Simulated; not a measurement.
**Geometry relaxation, with input and output: H2**

- system: H2
- method: RKS PBE0-D4/def2-TZVP

Figures and captions count atoms from 1; the log counts them from 0 in places.

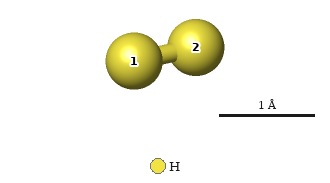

Figure 1. The starting structure (ball-and-stick view, seen at a tilt; atoms are numbered from 1 in the order of the input).

**Input file**
```yaml
crystal:
  periodic: [false, false, false]
  atoms:
    - {symbol: H, position_ang: [-1.692625, 0.669228, -0.059022]}
    - {symbol: H, position_ang: [-1.834476, -0.028668, 0.177265]}
basis:
  gaussian: {orbitals: def2-TZVP}
hamiltonian: {xc: pbe0, dispersion: d4}
relax: {f_tol: 0.005, max_steps: 200}
```

Command:
```bash
dft run in.yaml --threads 8 --pin off --events-out ev --progress --plain --max-ram 19148MiB
```

**The program's output**
```
Functional definition: PBE0
  name "PBE0"
  cite "Adamo & Barone, J. Chem. Phys. 110, 6158 (1999) doi:10.1063/1.478522"
  cite "Perdew, Burke & Ernzerhof, Phys. Rev. Lett. 77, 3865 (1996) doi:10.1103/PhysRevLett.77.3865"
  parent pbe
  parameter a = 0.25
  parameter kappa = 0.804
  parameter beta = 0.06672455060314922
  exchange = (1 - a)*pbe_x(kappa = kappa, mu = beta*pi^2/3) + a*exact_x
  correlation = pbe_c(beta = beta)
88 factors; their error is unknown
mean field evaluation 1: about -31.7052 eV, gradient 5.0e0 eV
mean field evaluation 2: about -31.7885 eV, gradient 7.3e-1 eV
mean field evaluation 4: about -31.7883 eV, gradient 5.9e-2 eV
mean field evaluation 8: about -31.7883 eV, gradient 1.7e-5 eV
mean field -31.78833184 eV, -1.1681996483 hartree, gradient 1.7e-5 eV, S^2 0.000000; 0 other end points of the search recorded, 0 dependent functions left out
the calculation of the forces begins
reference -31.78834773 eV, -1.1682002323 hartree; 1, 1 occupied and 11, 11 virtual orbitals, 88 factors
relax step   1: F+E_penalty+E_count = -31.78993990 eV  Δ(F+E_penalty+E_count) = +0.000e0 eV  max|allowed force component| = 1.400e-1 eV/Å  Δτ_max = 0.0000 Å  (15 SCF iters, accepted)
these checks for a lower state are left out or cut short: starts, cluster_reference, orbital_swaps, neighbouring_geometries, increment
88 factors; their error is unknown
mean field evaluation 16: about -31.7887 eV, gradient 8.2e-6 eV
mean field -31.78865263 eV, -1.1682114372 hartree, gradient 8.2e-6 eV, S^2 0.000000; 0 other end points of the search recorded, 0 dependent functions left out
the calculation of the forces begins
reference -31.78866850 eV, -1.1682120202 hartree; 1, 1 occupied and 11, 11 virtual orbitals, 88 factors
relax step   2: F+E_penalty+E_count = -31.79025920 eV  Δ(F+E_penalty+E_count) = -3.193e-4 eV  max|allowed force component| = 2.497e-3 eV/Å  Δτ_max = 0.0021 Å  (18 SCF iters, accepted)
88 factors; their error is unknown
mean field -31.78865263 eV, -1.1682114372 hartree, gradient 8.1e-6 eV, S^2 0.000000; 1 other end points of the search recorded, 0 dependent functions left out
the calculation of the forces begins
reference -31.78866850 eV, -1.1682120202 hartree; 1, 1 occupied and 11, 11 virtual orbitals, 88 factors
Total energy: -31.79027506 eV, -1.1682710603 hartree
Atom 0 at    -1.693017     0.667298    -0.058369 Å, force    -0.000507    -0.002497     0.000845 eV/Å
Atom 1 at    -1.834084    -0.026738     0.176612 Å, force     0.000507     0.002497    -0.000845 eV/Å
Dipole moment:     0.000000     0.000000    -0.000000 e Å
```

**Trajectory as extended XYZ (Å, eV, eV/Å), 2 frames, from step=1 to step=2**
```
2
Properties=species:S:1:pos:R:3:forces:R:3 step=1 energy=-31.78994
H    -1.6926    0.6692   -0.0590   -0.0285  -0.1400   0.0474
H    -1.8345   -0.0287    0.1773    0.0285   0.1400  -0.0474
2
Properties=species:S:1:pos:R:3:forces:R:3 step=2 energy=-31.79026
H    -1.6930    0.6673   -0.0584   -0.0005  -0.0025   0.0008
H    -1.8341   -0.0267    0.1766    0.0005   0.0025  -0.0008
```

**Key numbers**

- outcome: converged
- total energy: −31.7903 eV
- mean-field energy: −31.7887 eV
- dispersion energy: −0.0016 eV
- SCF solution under orbital rotations: stable
- largest force (length of the vector) at the end: 0.003 eV/Å
- dipole moment: 0.00 D
- hardware: 8 threads of Arm Neoverse V2, 23 GiB of memory available, shared host
- peak memory: 0.51 GiB

Timing: the PBE0-D4/def2-TZVP relaxation behind this (2 atoms in its input) took 0.15 s of wall time on 8 threads of Arm Neoverse V2. The machine was shared, and the program was a development build.
